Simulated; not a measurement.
## Li_i (6-fold void) (−1) in a 60-atom cell of Li6MgBr8 (Fm-3m)

One charge state (−1) of a self-interstitial in Li6MgBr8 (Fm-3m), run in a cell of 60 host atoms with 1 Li put in.

Calculated with an electronic-structure code; plane-wave PAW DFT, PBEsol; relaxation and single points of a defect supercell at fixed charge in a uniform background.

## Step 1: The starting structure

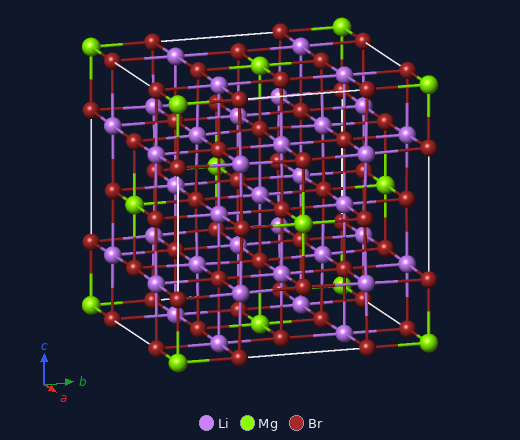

Start, viewed slightly off an axis; lithium purple, magnesium green, bromine red. Some periodic images of atoms are drawn too.

The cell holds 61 atoms: 25 Li, 4 Mg and 32 Br. Cell: a = 10.847 Å, b = 10.847 Å, c = 10.847 Å, α = 90.0°, β = 90.0°, γ = 90.0°. It derives from Li6MgBr8 (space group Fm-3m). Nearest the centre at fractional (0.500, 0.500, 0.500): Li61 at 0.00 Å, Br60 at 2.77 Å, Br44 at 2.77 Å, Br52 at 2.77 Å, Br39 at 2.77 Å, Br46 at 2.77 Å, Br56 at 2.77 Å, Li16 at 3.84 Å. The cell carries charge −1.

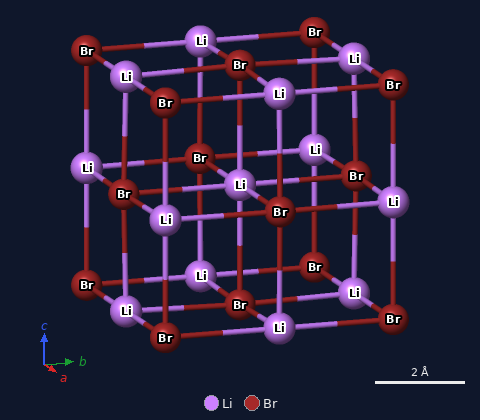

The atoms within 5 Å of the centre.

Known beforehand: the electronic dielectric constant, 3.52, and the static one, 11.03, from a response run on this crystal (DFPT, PBEsol) at that run's own cell.

The cell's shortest repeat is 10.8 Å.

## Step 2: Relaxation, PBEsol

Random displacements of about 0.05 Å break the site symmetry at the start, so that the relaxation can reach a distorted minimum if there is one. Forces are taken at one point at (¼, ¼, ¼). The cell holds 1 electron more than the neutral one, with a uniform background that keeps it neutral on the whole.

The input, qm1.relax/input.yaml:

```yaml
crystal:
  lattice:
    - [10.84714592, 0.0, 0.0]
    - [0.0, 10.84714592, 0.0]
    - [0.0, 0.0, 10.84714592]
  atoms:
    - { symbol: Li, position: [0.25, 0.0, 0.25] }
    - { symbol: Li, position: [0.25, 0.5, 0.75] }
    - { symbol: Li, position: [0.75, 0.0, 0.75] }
    - { symbol: Li, position: [0.75, 0.5, 0.25] }
    - { symbol: Li, position: [0.0, 0.25, 0.25] }
    - { symbol: Li, position: [0.0, 0.75, 0.75] }
    - { symbol: Li, position: [0.5, 0.25, 0.75] }
    - { symbol: Li, position: [0.5, 0.75, 0.25] }
    - { symbol: Li, position: [0.0, 0.25, 0.75] }
    - { symbol: Li, position: [0.0, 0.75, 0.25] }
    - { symbol: Li, position: [0.5, 0.25, 0.25] }
    - { symbol: Li, position: [0.5, 0.75, 0.75] }
    - { symbol: Li, position: [0.25, 0.0, 0.75] }
    - { symbol: Li, position: [0.25, 0.5, 0.25] }
    - { symbol: Li, position: [0.75, 0.0, 0.25] }
    - { symbol: Li, position: [0.75, 0.5, 0.75] }
    - { symbol: Li, position: [0.25, 0.25, 0.0] }
    - { symbol: Li, position: [0.25, 0.75, 0.5] }
    - { symbol: Li, position: [0.75, 0.25, 0.5] }
    - { symbol: Li, position: [0.75, 0.75, 0.0] }
    - { symbol: Li, position: [0.25, 0.25, 0.5] }
    - { symbol: Li, position: [0.25, 0.75, 0.0] }
    - { symbol: Li, position: [0.75, 0.25, 0.0] }
    - { symbol: Li, position: [0.75, 0.75, 0.5] }
    - { symbol: Mg, position: [0.0, 0.0, 0.0] }
    - { symbol: Mg, position: [0.0, 0.5, 0.5] }
    - { symbol: Mg, position: [0.5, 0.0, 0.5] }
    - { symbol: Mg, position: [0.5, 0.5, 0.0] }
    - { symbol: Br, position: [0.25, 0.25, 0.25] }
    - { symbol: Br, position: [0.25, 0.75, 0.75] }
    - { symbol: Br, position: [0.75, 0.25, 0.75] }
    - { symbol: Br, position: [0.75, 0.75, 0.25] }
    - { symbol: Br, position: [0.25, 0.25, 0.75] }
    - { symbol: Br, position: [0.25, 0.75, 0.25] }
    - { symbol: Br, position: [0.75, 0.25, 0.25] }
    - { symbol: Br, position: [0.75, 0.75, 0.75] }
    - { symbol: Br, position: [0.0, 0.24494824, 0.0] }
    - { symbol: Br, position: [0.0, 0.74494824, 0.5] }
    - { symbol: Br, position: [0.5, 0.24494824, 0.5] }
    - { symbol: Br, position: [0.5, 0.74494824, 0.0] }
    - { symbol: Br, position: [0.25505176, 0.0, 0.5] }
    - { symbol: Br, position: [0.25505176, 0.5, 0.0] }
    - { symbol: Br, position: [0.75505176, 0.0, 0.0] }
    - { symbol: Br, position: [0.75505176, 0.5, 0.5] }
    - { symbol: Br, position: [0.24494824, 0.0, 0.0] }
    - { symbol: Br, position: [0.24494824, 0.5, 0.5] }
    - { symbol: Br, position: [0.74494824, 0.0, 0.5] }
    - { symbol: Br, position: [0.74494824, 0.5, 0.0] }
    - { symbol: Br, position: [0.0, 0.0, 0.75505176] }
    - { symbol: Br, position: [0.0, 0.5, 0.25505176] }
    - { symbol: Br, position: [0.5, 0.0, 0.25505176] }
    - { symbol: Br, position: [0.5, 0.5, 0.75505176] }
    - { symbol: Br, position: [0.0, 0.0, 0.24494824] }
    - { symbol: Br, position: [0.0, 0.5, 0.74494824] }
    - { symbol: Br, position: [0.5, 0.0, 0.74494824] }
    - { symbol: Br, position: [0.5, 0.5, 0.24494824] }
    - { symbol: Br, position: [0.0, 0.25505176, 0.5] }
    - { symbol: Br, position: [0.0, 0.75505176, 0.0] }
    - { symbol: Br, position: [0.5, 0.25505176, 0.0] }
    - { symbol: Br, position: [0.5, 0.75505176, 0.5] }
  supercell: [1, 1, 1]
  defects: [{ interstitial: { symbol: Li, position: [0.5, 0.5, 0.5] } }]
total_charge: -1
basis:
  ecutwfc: 420
  xc_grid: 2
hamiltonian:
  xc: pbesol
kpoints:
  mp_grid: { grid: [1, 1, 1], shift: [0.25, 0.25, 0.25] }
scf:
  occupations: { method: fixed }
  max_iter: 100
output:
  forces: true
  charged_corrections: { epsilon: 3.52, static_epsilon: 11.03 }
relax:
  f_tol: 0.02
  max_steps: 80
  random_displacement: { amplitude: 0.05, seed: 7703 }
checkpoint:
  write: "../qm1.relax.run"
  compress: false
  write_wavefunctions: true
  write_every: 100000
```

Launch:

```bash
$ dft run input.yaml --threads 4 --pin off --max-ram 7536MiB --backend cpu --events-out ev --progress --plain --runs-dir out
```

Numbers of over 12 decimals in the logs are rounded to 6 here.

The program printed:

```text
[... repeated set-up lines and file paths are left out, and long positions are rounded to six places ...]
Engine: dft, x86_64-unknown-linux-gnu
Pseudopotentials: kind: paw
Pseudopotential: Li, paw, valence charge 3, recommended cutoff 420 eV (normal), Li.paw
Pseudopotential: Mg, paw, valence charge 10, recommended cutoff 420 eV (normal), Mg.paw
Pseudopotential: Br, paw, valence charge 7, recommended cutoff 420 eV (normal), Br.paw
Functional definition: PBEsol
  exchange = pbesol_x
  correlation = pbesol_c
Crystal: 61 atoms, lattice volume = 1276.281 Å³
Basis set: ecut = 420 eV, 24885 PW (Γ), exchange–correlation on 150×150×150 points (8 copies of the dense FFT grid, shifted against one another)
Bands: 231, of which v1, the nominal top of the filled ones, is band 170 counted from 1 (169 counted from 0)
Symmetry: 1 space group operations
k-points: 1
Non-local potential: Li, projectors of the file, l = 0: 3, l = 1: 2, l = 2: 1
Non-local potential: Mg, projectors of the file, l = 0: 3, l = 1: 2, l = 2: 1
Non-local potential: Br, projectors of the file, l = 0: 2, l = 1: 2, l = 2: 2
PAW form: soft (Blöchl's): semilocal exchange-correlation on the pseudo side does not see the compensation charge
PAW frozen core: Mg, regenerated for the run's functional, and the local potential with it (the file was generated under x = pbe(κ = 0.804, μ = 0.219515), c = pbe(β = 0.066725))
PAW frozen core: Br, regenerated for the run's functional, and the local potential with it (the file was generated under x = pbe(κ = 0.804, μ = 0.219515), c = pbe(β = 0.066725))
PAW one-centre angular grid: Li, 110 points (default); XC on 64 Gauss nodes
PAW one-centre angular grid: Mg, 110 points (default); XC on 64 Gauss nodes
PAW one-centre angular grid: Br, 110 points (default); XC on 64 Gauss nodes
Initial density: superposition of atomic densities (neutral atoms scaled as one to the charged cell's electrons: chi_scale 0, normalization atom), corrected by the library's trained network
Initial wavefunctions: pseudopotential atomic-orbital guess
Functional: x = pbesol(κ = 0.804, μ = 0.123457), c = pbesol(β = 0.046)
SCF iter   1: F=—  HF=-100374.331621 eV  |F-HF|=—  |Δ(HF+E_count)|=         —  Δρ=5.49e-3  dr2=8.04e-1  ethr=1.77e-3  ⟨swp⟩=7.0  Hψ=931  notcnv=0  defer=57
preconditioner: auto → Resta (q_TF=auto, 2.189 Å⁻¹)  ε∞=3.5  [insulator: Δε(μ)=0.598 eV  Ē_g=9.168 eV  n_scr=250 (ndim 8)  ℏωp=14.5 eV  f_vac=0.005  ε∞_Penn≈3.5]
SCF iter   2: F=—  HF=-100374.152162 eV  |F-HF|=—  |Δ(HF+E_count)|=   1.79e-1  Δρ=2.77e-3  dr2=1.90e-1  ethr=2.36e-4  ⟨swp⟩=4.0  Hψ=244  notcnv=0  defer=59
SCF iter   3: F=—  HF=-100374.116038 eV  |F-HF|=—  |Δ(HF+E_count)|=   3.61e-2  Δρ=6.47e-4  dr2=7.73e-3  ethr=5.59e-5  ⟨swp⟩=4.0  Hψ=306  notcnv=0  defer=59
SCF iter   4: F=—  HF=-100374.115827 eV  |F-HF|=—  |Δ(HF+E_count)|=   2.11e-4  Δρ=1.79e-4  dr2=1.19e-3  ethr=2.27e-6  ⟨swp⟩=2.0  Hψ=330  notcnv=0  defer=59
SCF iter   5: F=—  HF=-100374.115952 eV  |F-HF|=—  |Δ(HF+E_count)|=   1.25e-4  Δρ=5.78e-5  dr2=1.13e-4  ethr=3.51e-7  ⟨swp⟩=3.0  Hψ=313  notcnv=0  defer=59
SCF iter   6: F=—  HF=-100374.116007 eV  |F-HF|=—  |Δ(HF+E_count)|=   5.50e-5  Δρ=2.24e-5  dr2=1.94e-5  ethr=3.32e-8  ⟨swp⟩=3.0  Hψ=272  notcnv=0  defer=59
SCF iter   7: F=-100374.116015 eV  HF=-100374.116014 eV  |F-HF|=5.90e-7  |Δ(HF+E_count)|=   7.84e-6  Δρ=6.40e-6  dr2=1.44e-6  ethr=2.94e-9  ⟨swp⟩=6.0  Hψ=674  notcnv=0
SCF 1 converged in 7 iterations: F = -100374.116015 eV  dr2 = 1.44e-6
  greatest PAW one-centre occupation: 1.000 electrons in one spin orbital (limit 2), on the Mg atom at site 26 (counted from 0), in its partial waves of l = 0
relax step   1: F+E_penalty+E_count = -100374.11601501 eV  Δ(F+E_penalty+E_count) = +0.000e0 eV  max|allowed force component| = 4.096e-1 eV/Å  Δτ_max = 0.0000 Å  (7 SCF iters, dr2 threshold 1.00e-5 eV, accepted)
[... the SCF cycles and remarks between the steps are left out from here to the last step ...]
relax step   2: F+E_penalty+E_count = -100374.34929409 eV  Δ(F+E_penalty+E_count) = -2.333e-1 eV  max|allowed force component| = 2.771e-1 eV/Å  Δτ_max = 0.1966 Å  (6 SCF iters, dr2 threshold 1.05e-5 eV, accepted)
relax step   3: F+E_penalty+E_count = -100374.51829140 eV  Δ(F+E_penalty+E_count) = -1.690e-1 eV  max|allowed force component| = 8.148e-2 eV/Å  Δτ_max = 0.1549 Å  (7 SCF iters, dr2 threshold 4.80e-6 eV, accepted)
relax step   4: F+E_penalty+E_count = -100374.53199194 eV  Δ(F+E_penalty+E_count) = -1.370e-2 eV  max|allowed force component| = 5.754e-2 eV/Å  Δτ_max = 0.0593 Å  (6 SCF iters, dr2 threshold 5.74e-7 eV, accepted)
relax step   5: F+E_penalty+E_count = -100374.53976728 eV  Δ(F+E_penalty+E_count) = -7.775e-3 eV  max|allowed force component| = 1.028e-2 eV/Å  Δτ_max = 0.0232 Å  (7 SCF iters, accepted)
relax step   6: F+E_penalty+E_count = -100374.54014463 eV  Δ(F+E_penalty+E_count) = -3.774e-4 eV  max|allowed force component| = 9.027e-3 eV/Å  Δτ_max = 0.0049 Å  (6 SCF iters, accepted)
relax step   7: F+E_penalty+E_count = -100374.54041299 eV  Δ(F+E_penalty+E_count) = -2.684e-4 eV  max|allowed force component| = 8.704e-3 eV/Å  Δτ_max = 0.0046 Å  (6 SCF iters, accepted)
relax step   8: F+E_penalty+E_count = -100374.54291859 eV  Δ(F+E_penalty+E_count) = -2.506e-3 eV  max|allowed force component| = 3.030e-2 eV/Å  Δτ_max = 0.0394 Å  (7 SCF iters, accepted)
relax step   9: F+E_penalty+E_count = -100374.55118786 eV  Δ(F+E_penalty+E_count) = -8.269e-3 eV  max|allowed force component| = 6.457e-2 eV/Å  Δτ_max = 0.0528 Å  (6 SCF iters, dr2 threshold 8.53e-7 eV, accepted)
relax step  10: F+E_penalty+E_count = -100374.59472314 eV  Δ(F+E_penalty+E_count) = -4.354e-2 eV  max|allowed force component| = 1.541e-1 eV/Å  Δτ_max = 0.1258 Å  (6 SCF iters, dr2 threshold 4.17e-6 eV, accepted)
relax step  11: F+E_penalty+E_count = -100374.69534374 eV  Δ(F+E_penalty+E_count) = -1.006e-1 eV  max|allowed force component| = 1.316e-1 eV/Å  Δτ_max = 0.1936 Å  (6 SCF iters, dr2 threshold 2.38e-5 eV, accepted)
relax step  12: F+E_penalty+E_count = -100374.74973281 eV  Δ(F+E_penalty+E_count) = -5.439e-2 eV  max|allowed force component| = 2.184e-1 eV/Å  Δτ_max = 0.1952 Å  (5 SCF iters, dr2 threshold 1.26e-5 eV, accepted)
relax step  13: F+E_penalty+E_count = -100374.87411738 eV  Δ(F+E_penalty+E_count) = -1.244e-1 eV  max|allowed force component| = 1.168e-1 eV/Å  Δτ_max = 0.2000 Å  (5 SCF iters, dr2 threshold 3.48e-5 eV, accepted)
relax step  14: F+E_penalty+E_count = -100374.94073249 eV  Δ(F+E_penalty+E_count) = -6.662e-2 eV  max|allowed force component| = 1.157e-1 eV/Å  Δτ_max = 0.1960 Å  (6 SCF iters, dr2 threshold 3.90e-6 eV, accepted)
relax step  15: F+E_penalty+E_count = -100374.95572987 eV  Δ(F+E_penalty+E_count) = -1.500e-2 eV  max|allowed force component| = 1.706e-1 eV/Å  Δτ_max = 0.1551 Å  (6 SCF iters, dr2 threshold 3.83e-6 eV, accepted)
relax step  16: F+E_penalty+E_count = -100374.98070643 eV  Δ(F+E_penalty+E_count) = -2.498e-2 eV  max|allowed force component| = 1.179e-1 eV/Å  Δτ_max = 0.0950 Å  (5 SCF iters, dr2 threshold 2.86e-5 eV, accepted)
relax step  17: F+E_penalty+E_count = -100375.00362015 eV  Δ(F+E_penalty+E_count) = -2.291e-2 eV  max|allowed force component| = 5.969e-2 eV/Å  Δτ_max = 0.1745 Å  (5 SCF iters, dr2 threshold 6.64e-6 eV, accepted)
relax step  18: F+E_penalty+E_count = -100375.00823980 eV  Δ(F+E_penalty+E_count) = -4.620e-3 eV  max|allowed force component| = 3.260e-2 eV/Å  Δτ_max = 0.0472 Å  (5 SCF iters, dr2 threshold 9.13e-7 eV, accepted)
SCF iter   1: F=—  HF=-100375.009896 eV  |F-HF|=—  |Δ(HF+E_count)|=         —  Δρ=2.81e-4  dr2=1.07e-3  ethr=4.25e-6  ⟨swp⟩=5.0  Hψ=428  notcnv=0  defer=59
SCF iter   2: F=—  HF=-100375.009732 eV  |F-HF|=—  |Δ(HF+E_count)|=   1.64e-4  Δρ=1.42e-4  dr2=2.25e-4  ethr=3.14e-7  ⟨swp⟩=2.0  Hψ=371  notcnv=0  defer=59
SCF iter   3: F=—  HF=-100375.009704 eV  |F-HF|=—  |Δ(HF+E_count)|=   2.80e-5  Δρ=2.06e-5  dr2=7.56e-6  ethr=6.62e-8  ⟨swp⟩=2.0  Hψ=344  notcnv=0  defer=59
SCF iter   4: F=—  HF=-100375.008453 eV  |F-HF|=—  |Δ(HF+E_count)|=   1.25e-3  Δρ=6.57e-6  dr2=7.16e-7  ethr=2.22e-9  ⟨swp⟩=2.0  Hψ=347  notcnv=0  defer=54
SCF iter   5: F=-100375.008453 eV  HF=-100375.008453 eV  |F-HF|=4.73e-9  |Δ(HF+E_count)|=   3.60e-7  Δρ=1.52e-6  dr2=4.07e-8  ethr=2.94e-11  ⟨swp⟩=5.0  Hψ=804  notcnv=0
SCF 19 converged in 5 iterations: F = -100375.008453 eV  dr2 = 4.07e-8
relax step  19: F+E_penalty+E_count = -100375.00845319 eV  Δ(F+E_penalty+E_count) = -2.134e-4 eV  max|allowed force component| = 1.670e-2 eV/Å  Δτ_max = 0.0140 Å  (5 SCF iters, accepted)
NSCF: frozen V_eff on 1 k-points
the band table was solved once a step of the walk had ended and its energy, with any forces and stress, was formed, with the checks that follow a solve (1248 applications of the Hamiltonian). They found nothing against the state; [...]
SCF converged after 5 iterations
Free energy (F): -100375.008453 eV
Harris-Foulkes:  -100375.008453 eV  (|F-HF|=4.73e-9)
Internal energy: -100375.008453 eV  (E = F + TS)
E sigma→0 (E₀):  -100375.008453 eV
Fermi energy:    6.228263 eV
--- Per-component energies (eV) ---
  E_band       = -4009.296171
  E_kinetic    = 5157.494962
  E_local      = -16837.685367  (includes V_loc(G=0)·N_el)
  E_nonlocal   = 1823.056296
  E_hartree    = 5243.163071
  E_xc         = -8784.378372
  E_vxc        = -3861.601432  (∫ρ·V_xc dr)
  E_paw        = -72107.777566  (= ΣΔE_a)
  E_vpaw       = -776.887430  (= ΣTr[D̂ρ^β])
  E_aug_tail   = 0.000387  (compensation charges beyond the density's cutoff)
  E_ewald      = -14872.069964
  E_core_change = 3.188100  (= ΣΔE_core)
  E_smearing   = -0.000000  (= −TS)
  E_closure    = -0.000000  (closes the sum)
  E_deformation_potential = -10.891250  (in the stress; not in F)
  Σ components = -100375.008453   (vs F -100375.008453, Δ=0.00e0)
--- Forces (eV/Å), atoms counted from 1 ---
  atom   1  Li     0.00087663    -0.00004847    -0.00172312
  atom   2  Li     0.00547769    -0.00342351     0.00515068
  [... 1 atom left out ...]
  atom   4  Li    -0.00380210    -0.00023435    -0.00383348
  [... 16 atoms left out ...]
  atom  21  Li     0.00144029    -0.00300241     0.00036688
  [... 17 atoms left out ...]
  atom  39  Br     0.00069063    -0.00323925     0.00020304
  [... 4 atoms left out ...]
  atom  44  Br     0.01669978     0.00004891    -0.00068487
  [... 1 atom left out ...]
  atom  46  Br    -0.01224360     0.00256023     0.00396811
  [... 5 atoms left out ...]
  atom  52  Br    -0.00030383    -0.00009407    -0.00319996
  [... 3 atoms left out ...]
  atom  56  Br     0.00140129     0.00007656     0.00028170
  [... 3 atoms left out ...]
  atom  60  Br    -0.00044751     0.00023297     0.00018310
  atom  61  Li     0.00176955     0.00158405     0.00168233
  max |Σ_I F_I| component: 3.07e-5 eV/Å
--- Charged-cell corrections in eV (Makov–Payne, q = -1.000 e, ε = 11.030) ---
  F (periodic)     = -100375.008453  (uncorrected; the corrections below are reported, never added to it)
  E_corr1          = +0.170740  (monopole, q²α_M/2εL)
  F Makov-Payne    = -100374.837713  (F + E_corr1; no measured alignment; for a localised charge, not one spread in a band: unchecked)
  no potential alignment in this run, which stands beside a crystal: run the host's input off dft write-host-input, and read the two finished runs by dft place-levels (neither reads a slab, a wire or a sheet, whose cell leaves a vacuum)
--- Band table (eV) ---
  k-point 0: bands = ["-71.3782", "-71.3736", "-71.1030", "-69.5358", [... 223 left out ...] "11.0348", "11.1047", "11.1220", "11.1977"]
--- Relaxed structure (19 steps of the walk, 19 accepted, 0 SCFs on fresh bases) ---
  F+E_penalty+E_count = -100375.00845319 eV   max|allowed force component| = 1.670e-2 eV/Å
  atoms:
    - { symbol: Li, position: [0.247394, -0.002133, 0.251514] }
    - { symbol: Li, position: [0.195198, 0.505368, 0.711312] }
    [... 1 atom left out ...]
    - { symbol: Li, position: [0.759647, 0.501524, 0.248931] }
    [... 16 atoms left out ...]
    - { symbol: Li, position: [0.246090, 0.246475, 0.499863] }
    [... 17 atoms left out ...]
    - { symbol: Br, position: [0.507044, 0.245175, 0.501250] }
    [... 4 atoms left out ...]
    - { symbol: Br, position: [0.747217, 0.499617, 0.500329] }
    [... 1 atom left out ...]
    - { symbol: Br, position: [0.296837, 0.485084, 0.485699] }
    [... 5 atoms left out ...]
    - { symbol: Br, position: [0.508225, 0.500258, 0.753100] }
    [... 3 atoms left out ...]
    - { symbol: Br, position: [0.507040, 0.500576, 0.245775] }
    [... 3 atoms left out ...]
    - { symbol: Br, position: [0.508239, 0.752392, 0.500924] }
    - { symbol: Li, position: [0.518779, 0.502858, 0.503511] }
```

It took 2.2 min on 4 threads of Intel Xeon 6975P-C (Granite Rapids), shared host; peak memory 1.9 GiB; 8 min of CPU time.

Step by step:

| step | energy less that of the first step (eV) | largest force component (eV/Å) |
| --- | --- | --- |
| 1 | 0.0000 | 0.4096 |
| 2 | -0.2333 | 0.2771 |
| 3 | -0.4023 | 0.0815 |
| 4 | -0.4160 | 0.0575 |
| 5 | -0.4238 | 0.0103 |
| 6 | -0.4241 | 0.0090 |
| 7 | -0.4244 | 0.0087 |
| 8 | -0.4269 | 0.0303 |
| 9 | -0.4352 | 0.0646 |
| 10 | -0.4787 | 0.1541 |
| 11 | -0.5793 | 0.1316 |
| 12 | -0.6337 | 0.2184 |
| 13 | -0.7581 | 0.1168 |
| 14 | -0.8247 | 0.1157 |
| 15 | -0.8397 | 0.1706 |
| 16 | -0.8647 | 0.1179 |
| 17 | -0.8876 | 0.0597 |
| 18 | -0.8922 | 0.0326 |
| 19 | -0.8924 | 0.0167 |

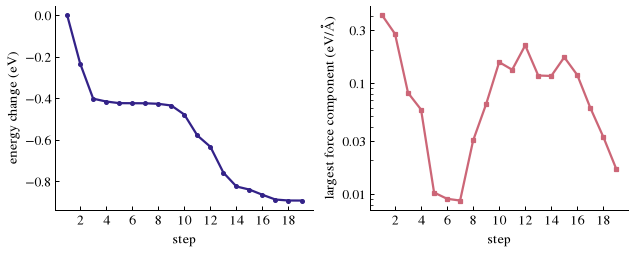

Energy and largest force along the relaxation.

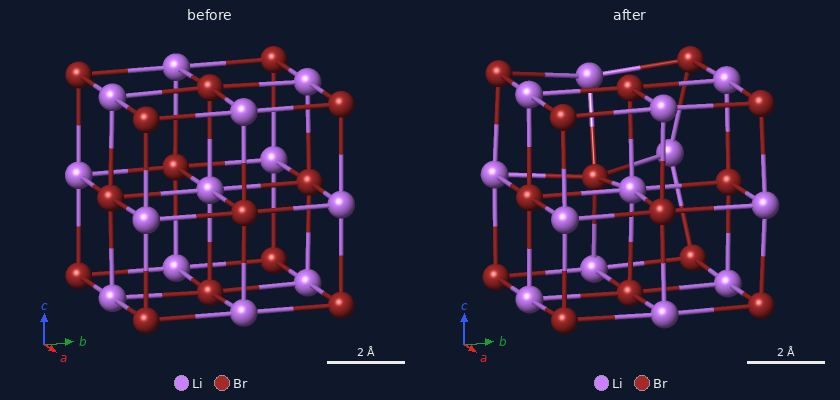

Before and after: the atoms that start within 5 Å of the centre. Br54, which moves most, is ringed if it is among them.

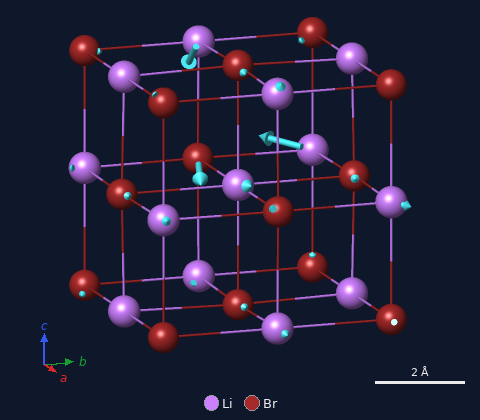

Displacements in the relaxation from the typed sites near the centre, exaggerated, the mean shift taken out; the longest in the cell stands for 0.80 Å.

The atoms that moved most (Å, from the sites as typed, ahead of the random displacement, the mean shift of all atoms taken out):

```csv
atom,dx,dy,dz,length
Br54,-0.142,-0.133,0.772,0.796
Br38,-0.141,0.771,-0.133,0.795
Li6,0.002,-0.531,-0.530,0.750
Li2,-0.593,0.060,-0.425,0.732
Li18,-0.592,-0.425,0.062,0.731
Br46,0.564,-0.160,-0.161,0.608
Li61,0.205,0.033,0.033,0.210
Mg26,0.130,0.112,0.112,0.205
```

The largest force component ends at 0.0167 eV/Å, within the tolerance of 0.02 eV/Å. The energy fell by 0.89 eV, counted from the randomly displaced start.

Neighbours of Li61 at the end:

```csv
atom,distance (Å)
Br46,2.423
Br44,2.478
Br60,2.709
Br52,2.710
Br39,2.798
Br56,2.799
Li12,3.800
Li4,3.802
Li19,3.802
Li16,3.810
Li24,3.811
```

[end of part 1 of 2]

[Logs are printed without paths, hosts, clocks, repeated set-up lines and the standing remarks that a program may print on its own settings, such as how far it seeks lower states.]

[Hosts, paths, dates, database ids (printed as entryN), source tags and the programs' standing remarks are cut or masked in the printed files.]

[A defect's name tells the site on which it was built; relaxed atoms can leave that site.]

[For some hosts the program warned that the k-mesh of the response run may be too coarse for force constants and the static dielectric constant; such warnings are not shown here.]
